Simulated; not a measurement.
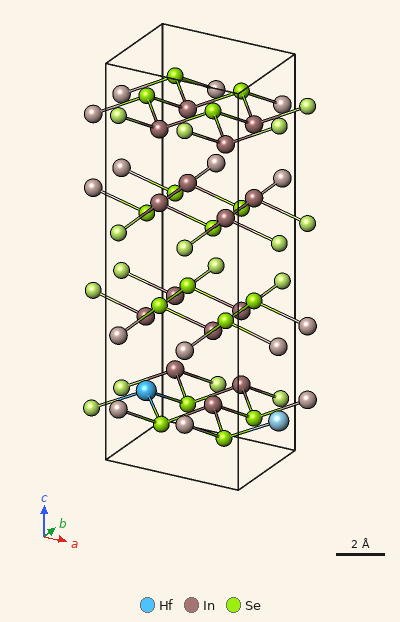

Fig. 1: The structure as given in the input (ball-and-stick view of the cell of the calculation, seen slightly off an axis; neighbours outside the cell are drawn fainter). An atom can appear more than once, as a periodic image.

# Run report: HfIn$_{15}$Se$_{16}$, geometry relaxation (part 1 of 3)

HfIn$_{15}$Se$_{16}$ (defect cell, 32 atoms in the cell), computed with DFT PBE, scalar-relativistic, plane waves, PAW, spin-polarised.

The structure derives from an entry of the Crystallography Open Database.

## Input
```yaml
crystal:
  lattice:
    - [8.1, 0.0, 0.0]
    - [-4.05, 7.014806, 0.0]
    - [0.0, 0.0, 16.93]
  atoms:
    - { symbol: Hf, position: [0.1653138109, 0.327107218, 0.1546140046], spin: 0.5 }
    - { symbol: In, position: [0.166667, 0.833333, 0.157] }
    - { symbol: In, position: [0.666667, 0.333333, 0.157] }
    - { symbol: In, position: [0.666667, 0.833333, 0.157] }
    - { symbol: In, position: [0.333333, 0.166667, 0.657] }
    - { symbol: In, position: [0.333333, 0.666667, 0.657] }
    - { symbol: In, position: [0.833333, 0.166667, 0.657] }
    - { symbol: In, position: [0.833333, 0.666667, 0.657] }
    - { symbol: In, position: [0.1619247945, 0.3273117969, 0.3414126022] }
    - { symbol: In, position: [0.166667, 0.833333, 0.343] }
    - { symbol: In, position: [0.666667, 0.333333, 0.343] }
    - { symbol: In, position: [0.666667, 0.833333, 0.343] }
    - { symbol: In, position: [0.333333, 0.166667, 0.843] }
    - { symbol: In, position: [0.333333, 0.666667, 0.843] }
    - { symbol: In, position: [0.833333, 0.166667, 0.843] }
    - { symbol: In, position: [0.833333, 0.666667, 0.843] }
    - { symbol: Se, position: [0.166667, 0.333333, 0.602] }
    - { symbol: Se, position: [0.166667, 0.833333, 0.602] }
    - { symbol: Se, position: [0.666667, 0.333333, 0.602] }
    - { symbol: Se, position: [0.666667, 0.833333, 0.602] }
    - { symbol: Se, position: [0.3434821065, 0.1750214933, 0.098758026], spin: 0.5 }
    - { symbol: Se, position: [0.3346417863, 0.6632680249, 0.0995520621], spin: 0.5 }
    - { symbol: Se, position: [0.8232626377, 0.1605428942, 0.1011317536], spin: 0.5 }
    - { symbol: Se, position: [0.833333, 0.666667, 0.102] }
    - { symbol: Se, position: [0.166667, 0.333333, 0.898] }
    - { symbol: Se, position: [0.166667, 0.833333, 0.898] }
    - { symbol: Se, position: [0.666667, 0.333333, 0.898] }
    - { symbol: Se, position: [0.666667, 0.833333, 0.898] }
    - { symbol: Se, position: [0.333333, 0.166667, 0.398] }
    - { symbol: Se, position: [0.333333, 0.666667, 0.398] }
    - { symbol: Se, position: [0.833333, 0.166667, 0.398] }
    - { symbol: Se, position: [0.833333, 0.666667, 0.398] }
magnetization:
  spin_polarized: true
basis:
  ecutwfc: 420
  fft_grid_basis: typed
kpoints:
  mp_grid: { grid: [3, 3, 1] }
hamiltonian:
  xc: pbe
  pseudopotentials: { kind: paw }
scf:
  occupations: { method: gaussian, width: 0.05 }
output:
  forces: true
  stress: false
  eigenvalues: false
  bader: false
  write_density: false
  volumetric_format: npy
  populations: true
relax:
  adjacent_minimum: "off"
  max_steps: 30
  f_tol: 0.05
```

Hardware: 4 threads of Intel Xeon (Granite Rapids), 32 GiB of memory available, shared host.

Command:
```bash
dft run input.yaml --threads 4 --pin off --max-ram 10240MiB --backend cpu --events-out ev --progress --plain --runs-dir out
```

## Output
```
settings of this run that can trade accuracy for cost: output.eigenvalues: false. Do not mix this run's numbers with those of runs without the same settings; the input reference describes each key
Engine: dft, x86_64-unknown-linux-gnu
Pseudopotentials: kind: paw
Pseudopotential: Hf, paw, valence charge 26, recommended cutoff 420 eV (normal), Hf.paw
Pseudopotential: In, paw, valence charge 13, recommended cutoff 420 eV (normal), In.paw
Pseudopotential: Se, paw, valence charge 16, recommended cutoff 420 eV (normal), Se.paw
Functional definition: PBE
  parameter kappa = 0.804
  parameter beta = 0.06672455060314922
  exchange = pbe_x(kappa = kappa, mu = beta*pi^2/3)
  correlation = pbe_c(beta = beta)
Crystal: 32 atoms, lattice volume = 961.961 Å³
Basis set: ecut = 420 eV, 18855 PW (Γ), exchange–correlation on 120×120×240 points (8 copies of the dense FFT grid, shifted against one another)
Bands: 288, of which v1, the nominal top of the filled ones, is band 239 counted from 1 (238 counted from 0)
Symmetry: 1 space group operations
Space group: P1 (ITA 1), of the structure as read, at distance tolerance 9.9e-5 Å
Magnetic group: BNS 1.1 (UNI 1), of the structure as read, at distance tolerance 9.9e-5 Å
k-points: 5 of 9 (time reversal used)
Non-local potential: Hf, projectors of the file, l = 0: 3, l = 1: 2, l = 2: 2, l = 3: 3
Non-local potential: In, projectors of the file, l = 0: 2, l = 1: 2, l = 2: 2, l = 3: 2
Non-local potential: Se, projectors of the file, l = 0: 2, l = 1: 2, l = 2: 3, l = 3: 1
PAW form: soft (Blöchl's): semilocal exchange-correlation on the pseudo side does not see the compensation charge
PAW one-centre angular grid: Hf, 590 points (default); XC on 64 Gauss nodes
PAW one-centre angular grid: In, 590 points (default); XC on 64 Gauss nodes
PAW one-centre angular grid: Se, 590 points (default); XC on 64 Gauss nodes
Initial density: superposition of atomic densities (chi_scale 0.1, normalization cell, long waves 49 % of neutral atoms (reshape's long-wave potential 1.49 eV rms, cloud 2.95 Å wide))
Starting moments: Σ|m| = 2 μB on 4 of 32 sites
Initial wavefunctions: pseudopotential atomic-orbital guess
Functional: x = pbe(κ = 0.804, μ = 0.2195149727645171), c = pbe(β = 0.06672455060314922)
SCF iter   1: F=—  HF=-187220.720975 eV  |F-HF|=—  |Δ(HF+E_count)|=         —  Δρ=3.65e-2 (↑3.65e-2 ↓3.62e-2)  dr2=3.66e2  dr2_m=6.03e-2  M=0.942 μB ∫|m|=1.060 μB  β_m=0.30  ethr=3.10e-3  ⟨swp⟩=5.8  Hψ=10661  notcnv=0  defer=122
Mixer restart at iter 1: flushing history
preconditioner: auto → Kerker (q_TF=auto, 2.427 Å⁻¹)  [metal: Δε(μ)=0.013 eV  Ē_g=13.793 eV  σ=0.050 eV  W_gap=0.15  n_scr=246 (ndim 8)  ℏωp=20.6 eV  f_vac=0.070  D(μ)=30.37/eV (n_scr^D=198)]
spin=Collinear: Kerker preconditioning applied to the charge; magnetization (m = ρ↑ − ρ↓) channel mixes plain (no charge-response kernel on spin).
SCF iter   2: F=—  HF=-187214.251643 eV  |F-HF|=—  |Δ(HF+E_count)|=    6.47e0  Δρ=2.26e-2 (↑2.24e-2 ↓2.26e-2)  dr2=1.76e2  dr2_m=4.62e-2  M=0.739 μB ∫|m|=0.854 μB  β_m=0.51  ethr=3.10e-3  ⟨swp⟩=3.0  Hψ=7384  notcnv=0  defer=423
SCF iter   3: F=—  HF=-187201.233127 eV  |F-HF|=—  |Δ(HF+E_count)|=    1.30e1  Δρ=7.15e-3 (↑6.78e-3 ↓7.15e-3)  dr2=1.71e1  dr2_m=6.40e-3  M=0.431 μB ∫|m|=0.881 μB  β_m=0.46  ethr=3.10e-3  ⟨swp⟩=3.0  Hψ=6566  notcnv=0  defer=413
SCF iter   4: F=—  HF=-187200.565194 eV  |F-HF|=—  |Δ(HF+E_count)|=   6.68e-1  Δρ=6.60e-3 (↑6.60e-3 ↓5.92e-3)  dr2=6.18e0  dr2_m=1.02e-2  M=0.447 μB ∫|m|=0.609 μB  β_m=0.73  ethr=3.10e-3  ⟨swp⟩=2.7  Hψ=5812  notcnv=0  defer=405
SCF iter   5: F=—  HF=-187203.361876 eV  |F-HF|=—  |Δ(HF+E_count)|=    2.80e0  Δρ=2.96e-3 (↑2.91e-3 ↓2.96e-3)  dr2=2.17e0  dr2_m=4.30e-3  M=0.333 μB ∫|m|=0.419 μB  β_m=0.80  ethr=1.29e-3  ⟨swp⟩=4.3  Hψ=5817  notcnv=0  defer=408
SCF iter   6: F=—  HF=-187202.913182 eV  |F-HF|=—  |Δ(HF+E_count)|=   4.49e-1  Δρ=1.92e-3 (↑1.92e-3 ↓1.74e-3)  dr2=1.31e0  dr2_m=2.01e-3  M=0.326 μB ∫|m|=0.372 μB  β_m=0.90  ethr=4.54e-4  ⟨swp⟩=2.8  Hψ=4926  notcnv=0  defer=442
SCF iter   7: F=—  HF=-187203.163774 eV  |F-HF|=—  |Δ(HF+E_count)|=         —  Δρ=1.23e-3 (↑1.23e-3 ↓1.12e-3)  dr2=5.69e-1  dr2_m=1.97e-4  M=0.331 μB ∫|m|=0.378 μB  β_m=0.90  ethr=2.75e-4  ⟨swp⟩=2.4  Hψ=5367  notcnv=0  defer=442
SCF iter   8: F=—  HF=-187203.135363 eV  |F-HF|=—  |Δ(HF+E_count)|=   2.84e-2  Δρ=7.04e-4 (↑7.01e-4 ↓7.04e-4)  dr2=2.76e-1  dr2_m=4.59e-5  M=0.331 μB ∫|m|=0.378 μB  β_m=0.95  ethr=1.19e-4  ⟨swp⟩=2.2  Hψ=3322  notcnv=0  defer=434
SCF iter   9: F=—  HF=-187203.126060 eV  |F-HF|=—  |Δ(HF+E_count)|=   9.30e-3  Δρ=5.30e-4 (↑5.30e-4 ↓5.28e-4)  dr2=1.59e-1  dr2_m=2.88e-5  M=0.331 μB ∫|m|=0.376 μB  β_m=0.94  ethr=5.79e-5  ⟨swp⟩=2.4  Hψ=4042  notcnv=0  defer=420
SCF iter  10: F=—  HF=-187203.112845 eV  |F-HF|=—  |Δ(HF+E_count)|=   1.32e-2  Δρ=3.22e-4 (↑3.19e-4 ↓3.22e-4)  dr2=6.59e-2  dr2_m=3.22e-5  M=0.328 μB ∫|m|=0.372 μB  β_m=0.97  ethr=3.33e-5  ⟨swp⟩=2.2  Hψ=4917  notcnv=0  defer=420
SCF iter  11: F=—  HF=-187203.107604 eV  |F-HF|=—  |Δ(HF+E_count)|=   5.24e-3  Δρ=1.95e-4 (↑1.83e-4 ↓1.95e-4)  dr2=2.95e-2  dr2_m=1.94e-6  M=0.320 μB ∫|m|=0.365 μB  β_m=0.84  ethr=1.38e-5  ⟨swp⟩=2.0  Hψ=4931  notcnv=0  defer=420
SCF iter  12: F=—  HF=-187203.104666 eV  |F-HF|=—  |Δ(HF+E_count)|=   2.94e-3  Δρ=1.77e-4 (↑1.62e-4 ↓1.77e-4)  dr2=1.48e-2  dr2_m=7.97e-6  M=0.309 μB ∫|m|=0.354 μB  β_m=0.70  ethr=6.19e-6  ⟨swp⟩=2.0  Hψ=5135  notcnv=0  defer=420
SCF iter  13: F=—  HF=-187203.102028 eV  |F-HF|=—  |Δ(HF+E_count)|=   2.64e-3  Δρ=1.50e-4 (↑1.41e-4 ↓1.50e-4)  dr2=7.93e-3  dr2_m=2.12e-5  M=0.293 μB ∫|m|=0.337 μB  β_m=0.68  ethr=3.09e-6  ⟨swp⟩=2.3  Hψ=5003  notcnv=0  defer=409
SCF iter  14: F=—  HF=-187203.102200 eV  |F-HF|=—  |Δ(HF+E_count)|=   1.72e-4  Δρ=9.56e-5 (↑9.56e-5 ↓9.11e-5)  dr2=4.53e-3  dr2_m=4.10e-6  M=0.290 μB ∫|m|=0.331 μB  β_m=0.84  ethr=1.66e-6  ⟨swp⟩=2.0  Hψ=4283  notcnv=0  defer=409
SCF iter  15: F=—  HF=-187203.101849 eV  |F-HF|=—  |Δ(HF+E_count)|=   3.51e-4  Δρ=5.85e-5 (↑5.85e-5 ↓5.51e-5)  dr2=1.55e-3  dr2_m=3.16e-7  M=0.278 μB ∫|m|=0.316 μB  β_m=0.92  ethr=9.49e-7  ⟨swp⟩=2.0  Hψ=3624  notcnv=0  defer=409
SCF iter  16: F=—  HF=-187203.101943 eV  |F-HF|=—  |Δ(HF+E_count)|=   9.44e-5  Δρ=3.47e-5 (↑3.33e-5 ↓3.47e-5)  dr2=3.70e-4  dr2_m=1.25e-6  M=0.280 μB ∫|m|=0.316 μB  β_m=0.87  ethr=3.24e-7  ⟨swp⟩=2.0  Hψ=5144  notcnv=0  defer=409
SCF iter  17: F=—  HF=-187203.101947 eV  |F-HF|=—  |Δ(HF+E_count)|=   4.25e-6  Δρ=2.10e-5 (↑2.10e-5 ↓2.08e-5)  dr2=1.69e-4  dr2_m=5.78e-8  M=0.278 μB ∫|m|=0.315 μB  β_m=0.79  ethr=7.76e-8  ⟨swp⟩=2.0  Hψ=5111  notcnv=0  defer=409
SCF iter  18: F=—  HF=-187203.101946 eV  |F-HF|=—  |Δ(HF+E_count)|=   1.37e-6  Δρ=2.61e-5 (↑2.61e-5 ↓2.12e-5)  dr2=1.29e-4  dr2_m=1.69e-7  M=0.279 μB ∫|m|=0.317 μB  β_m=0.83  ethr=3.53e-8  ⟨swp⟩=2.0  Hψ=4958  notcnv=0  defer=409
SCF iter  19: F=-187203.101911 eV  HF=-187203.101941 eV  |F-HF|=2.98e-5  |Δ(HF+E_count)|=   4.87e-6  Δρ=1.42e-5 (↑1.42e-5 ↓1.19e-5)  dr2=4.42e-5  dr2_m=3.26e-8  M=0.278 μB ∫|m|=0.316 μB  ethr=1.31e-8  ⟨swp⟩=3.0  Hψ=9838  notcnv=0
SCF 1 converged in 19 iterations: F = -187203.101911 eV  dr2 = 4.42e-5
  greatest PAW one-centre occupation: 1.000 electrons in one spin orbital (limit 2), on the Se atom at site 22 (counted from 0), in its partial waves of l = 2
relax step   1: F+E_penalty+E_count = -187203.10191118 eV  Δ(F+E_penalty+E_count) = +0.000e0 eV  max|allowed force component| = 3.204e0 eV/Å  Δτ_max = 0.0000 Å  (19 SCF iters, dr2 threshold 6.25e-5 eV, accepted)
Initial density: handed on by an earlier stage of this run
Starting moments: Σ|m| = 2 μB on 4 of 32 sites; this step starts from the density that it was given
Initial wavefunctions: those handed on with the density
iter 1 solved again at ethr=2.31e-4 eV; its pass at ethr=3.10e-3 eV (dr2=1.10e0 eV) is discarded
SCF iter   1: F=—  HF=-187210.125405 eV  |F-HF|=—  |Δ(HF+E_count)|=         —  Δρ=7.20e-3 (↑7.04e-3 ↓7.20e-3)  dr2=1.10e0  dr2_m=5.76e-2  M=0.239 μB ∫|m|=0.303 μB  β_m=0.30  ethr=2.31e-4  ⟨swp⟩=1.6  Hψ=11708  notcnv=0  defer=364
preconditioner: auto → Kerker (q_TF=auto, 2.427 Å⁻¹)  [metal: Δε(μ)=0.038 eV  Ē_g=13.799 eV  σ=0.050 eV  W_gap=0.38  n_scr=246 (ndim 8)  ℏωp=21.0 eV  f_vac=0.112  D(μ)=8.66/eV (n_scr^D=36)]
spin=Collinear: Kerker preconditioning applied to the charge; magnetization (m = ρ↑ − ρ↓) channel mixes plain (no charge-response kernel on spin).
SCF iter   2: F=—  HF=-187209.978144 eV  |F-HF|=—  |Δ(HF+E_count)|=   1.47e-1  Δρ=4.96e-3 (↑4.85e-3 ↓4.96e-3)  dr2=5.95e-1  dr2_m=2.93e-2  M=0.244 μB ∫|m|=0.300 μB  β_m=0.62  ethr=2.31e-4  ⟨swp⟩=2.0  Hψ=2930  notcnv=0  defer=436
SCF iter   3: F=—  HF=-187209.883591 eV  |F-HF|=—  |Δ(HF+E_count)|=   9.46e-2  Δρ=8.53e-4 (↑8.53e-4 ↓8.16e-4)  dr2=1.25e-1  dr2_m=3.42e-4  M=0.280 μB ∫|m|=0.319 μB  β_m=0.81  ethr=1.25e-4  ⟨swp⟩=2.0  Hψ=4514  notcnv=0  defer=436
SCF iter   4: F=—  HF=-187209.876070 eV  |F-HF|=—  |Δ(HF+E_count)|=   7.52e-3  Δρ=3.99e-4 (↑3.99e-4 ↓3.73e-4)  dr2=5.54e-2  dr2_m=1.90e-4  M=0.349 μB ∫|m|=0.388 μB  β_m=0.77  ethr=2.63e-5  ⟨swp⟩=2.0  Hψ=4796  notcnv=0  defer=436
SCF iter   5: F=—  HF=-187209.871054 eV  |F-HF|=—  |Δ(HF+E_count)|=   5.02e-3  Δρ=2.61e-4 (↑2.25e-4 ↓2.61e-4)  dr2=2.32e-2  dr2_m=1.13e-4  M=0.402 μB ∫|m|=0.448 μB  β_m=0.86  ethr=1.16e-5  ⟨swp⟩=2.0  Hψ=5098  notcnv=0  defer=436
SCF iter   6: F=—  HF=-187209.872076 eV  |F-HF|=—  |Δ(HF+E_count)|=   1.02e-3  Δρ=1.68e-4 (↑1.26e-4 ↓1.68e-4)  dr2=9.31e-3  dr2_m=2.04e-5  M=0.452 μB ∫|m|=0.509 μB  β_m=0.93  ethr=4.86e-6  ⟨swp⟩=2.0  Hψ=3606  notcnv=0  defer=436
SCF iter   7: F=—  HF=-187209.871318 eV  |F-HF|=—  |Δ(HF+E_count)|=   7.58e-4  Δρ=9.43e-5 (↑9.02e-5 ↓9.43e-5)  dr2=3.30e-3  dr2_m=1.54e-6  M=0.489 μB ∫|m|=0.554 μB  β_m=0.77  ethr=1.95e-6  ⟨swp⟩=2.0  Hψ=5267  notcnv=0  defer=436
SCF iter   8: F=—  HF=-187209.870545 eV  |F-HF|=—  |Δ(HF+E_count)|=   7.73e-4  Δρ=9.26e-5 (↑9.26e-5 ↓8.83e-5)  dr2=2.22e-3  dr2_m=2.17e-6  M=0.506 μB ∫|m|=0.573 μB  β_m=0.79  ethr=6.92e-7  ⟨swp⟩=2.3  Hψ=5315  notcnv=0  defer=436
SCF iter   9: F=—  HF=-187209.871026 eV  |F-HF|=—  |Δ(HF+E_count)|=   4.81e-4  Δρ=7.57e-5 (↑7.57e-5 ↓5.88e-5)  dr2=1.73e-3  dr2_m=3.44e-6  M=0.523 μB ∫|m|=0.592 μB  β_m=0.89  ethr=4.66e-7  ⟨swp⟩=2.0  Hψ=4224  notcnv=0  defer=436
SCF iter  10: F=—  HF=-187209.871076 eV  |F-HF|=—  |Δ(HF+E_count)|=   4.96e-5  Δρ=4.60e-5 (↑4.60e-5 ↓3.91e-5)  dr2=8.04e-4  dr2_m=2.50e-6  M=0.546 μB ∫|m|=0.617 μB  β_m=0.95  ethr=3.64e-7  ⟨swp⟩=2.0  Hψ=4542  notcnv=0  defer=436
SCF iter  11: F=—  HF=-187209.870999 eV  |F-HF|=—  |Δ(HF+E_count)|=   7.63e-5  Δρ=2.73e-5 (↑2.73e-5 ↓2.50e-5)  dr2=3.56e-4  dr2_m=1.18e-7  M=0.559 μB ∫|m|=0.633 μB  β_m=0.85  ethr=1.69e-7  ⟨swp⟩=2.0  Hψ=5310  notcnv=0  defer=436
SCF iter  12: F=—  HF=-187209.870990 eV  |F-HF|=—  |Δ(HF+E_count)|=   9.35e-6  Δρ=2.89e-5 (↑2.89e-5 ↓2.12e-5)  dr2=2.59e-4  dr2_m=8.23e-7  M=0.562 μB ∫|m|=0.637 μB  β_m=0.91  ethr=7.47e-8  ⟨swp⟩=2.0  Hψ=4643  notcnv=0  defer=436
SCF iter  13: F=—  HF=-187209.871012 eV  |F-HF|=—  |Δ(HF+E_count)|=   2.22e-5  Δρ=1.99e-5 (↑1.99e-5 ↓1.69e-5)  dr2=1.55e-4  dr2_m=1.40e-6  M=0.555 μB ∫|m|=0.630 μB  β_m=0.95  ethr=5.42e-8  ⟨swp⟩=2.0  Hψ=4461  notcnv=0  defer=436
SCF iter  14: F=-187209.870918 eV  HF=-187209.870997 eV  |F-HF|=7.88e-5  |Δ(HF+E_count)|=   1.51e-5  Δρ=1.36e-5 (↑1.36e-5 ↓1.31e-5)  dr2=8.52e-5  dr2_m=6.11e-8  M=0.549 μB ∫|m|=0.622 μB  ethr=2.10e-8  ⟨swp⟩=1.5  Hψ=8187  notcnv=0
SCF 2 converged in 14 iterations: F = -187209.870918 eV  dr2 = 8.52e-5
[... from here on the iterations of each SCF are left out, up to the last one ...]
relax step   2: F+E_penalty+E_count = -187209.87091816 eV  Δ(F+E_penalty+E_count) = -6.769e0 eV  max|allowed force component| = 6.274e-1 eV/Å  Δτ_max = 0.1948 Å  (14 SCF iters, dr2 threshold 1.00e-4 eV, accepted)
preconditioner: auto → Resta (q_TF=auto, 2.427 Å⁻¹)  ε∞=3.4  [insulator: Δε(μ)=0.077 eV  Ē_g=13.704 eV  σ=0.050 eV  W_gap=0.70  n_scr=246 (ndim 8)  ℏωp=21.0 eV  f_vac=0.101  D(μ)=5.93/eV (n_scr^D=22)  ε∞_Penn≈3.4]
spin=Collinear: Resta preconditioning applied to the charge; magnetization (m = ρ↑ − ρ↓) channel mixes plain (no charge-response kernel on spin).
SCF 3 converged in 14 iterations: F = -187210.183054 eV  dr2 = 3.93e-7
relax step   3: F+E_penalty+E_count = -187210.18305359 eV  Δ(F+E_penalty+E_count) = -3.121e-1 eV  max|allowed force component| = 4.598e-1 eV/Å  Δτ_max = 0.2000 Å  (14 SCF iters, dr2 threshold 2.46e-5 eV, accepted)
preconditioner: auto → Resta (q_TF=auto, 2.427 Å⁻¹)  ε∞=3.4  [insulator: Δε(μ)=0.090 eV  Ē_g=13.658 eV  σ=0.050 eV  W_gap=0.67  n_scr=246 (ndim 8)  ℏωp=21.0 eV  f_vac=0.090  D(μ)=6.10/eV (n_scr^D=22)  ε∞_Penn≈3.4]
spin=Collinear: Resta preconditioning applied to the charge; magnetization (m = ρ↑ − ρ↓) channel mixes plain (no charge-response kernel on spin).
the starting moments were not kept: the SCF closed with an absolute magnetisation of 4.3e-4 μB, where they sum to 2 μB in size (4 sites). That is at most 0.1 of that sum. Measured as dr2_m measures the in/out step, that magnetisation stands 7.9e-9 eV from none, at or under the dr2_threshold of 1.3e-5 eV: it is no larger than a step whose dr2_m would equal this threshold.
SCF 4 converged in 7 iterations: F = -187210.349989 eV  dr2 = 1.09e-5
relax step   4: F+E_penalty+E_count = -187210.34998854 eV  Δ(F+E_penalty+E_count) = -1.669e-1 eV  max|allowed force component| = 3.690e-1 eV/Å  Δτ_max = 0.1960 Å  (7 SCF iters, dr2 threshold 1.32e-5 eV, accepted)
preconditioner: auto → Resta (q_TF=auto, 2.427 Å⁻¹)  ε∞=3.4  [insulator: Δε(μ)=0.160 eV  Ē_g=13.645 eV  σ=0.050 eV  W_gap=0.81  n_scr=246 (ndim 8)  ℏωp=21.0 eV  f_vac=0.090  D(μ)=5.01/eV (n_scr^D=22)  ε∞_Penn≈3.4]
spin=Collinear: Resta preconditioning applied to the charge; magnetization (m = ρ↑ − ρ↓) channel mixes plain (no charge-response kernel on spin).
the starting moments were not kept: the SCF closed with an absolute magnetisation of 7.1e-4 μB, where they sum to 2 μB in size (4 sites). That is at most 0.1 of that sum. Measured as dr2_m measures the in/out step, that magnetisation stands 1.6e-8 eV from none, at or under the dr2_threshold of 7.3e-5 eV: it is no larger than a step whose dr2_m would equal this threshold.
SCF 5 converged in 6 iterations: F = -187210.395066 eV  dr2 = 4.08e-5
relax step   5: F+E_penalty+E_count = -187210.39506614 eV  Δ(F+E_penalty+E_count) = -4.508e-2 eV  max|allowed force component| = 2.825e-1 eV/Å  Δτ_max = 0.2000 Å  (6 SCF iters, dr2 threshold 7.31e-5 eV, accepted)
preconditioner: auto → Resta (q_TF=auto, 2.427 Å⁻¹)  ε∞=3.4  [insulator: Δε(μ)=0.167 eV  Ē_g=13.641 eV  σ=0.050 eV  W_gap=0.87  n_scr=246 (ndim 8)  ℏωp=21.0 eV  f_vac=0.090  D(μ)=5.20/eV (n_scr^D=22)  ε∞_Penn≈3.4]
spin=Collinear: Resta preconditioning applied to the charge; magnetization (m = ρ↑ − ρ↓) channel mixes plain (no charge-response kernel on spin).
the starting moments were not kept: the SCF closed with an absolute magnetisation of 2.4e-4 μB, where they sum to 2 μB in size (4 sites). That is at most 0.1 of that sum. Measured as dr2_m measures the in/out step, that magnetisation stands 2.7e-9 eV from none, at or under the dr2_threshold of 4.7e-5 eV: it is no larger than a step whose dr2_m would equal this threshold.
SCF 6 converged in 6 iterations: F = -187210.400649 eV  dr2 = 2.13e-6
```

The run behind this (32 atoms in its input) took 9.2 min of wall time on 4 threads of Intel Xeon 6975P-C (Granite Rapids). The machine was shared, and the program was a development build.
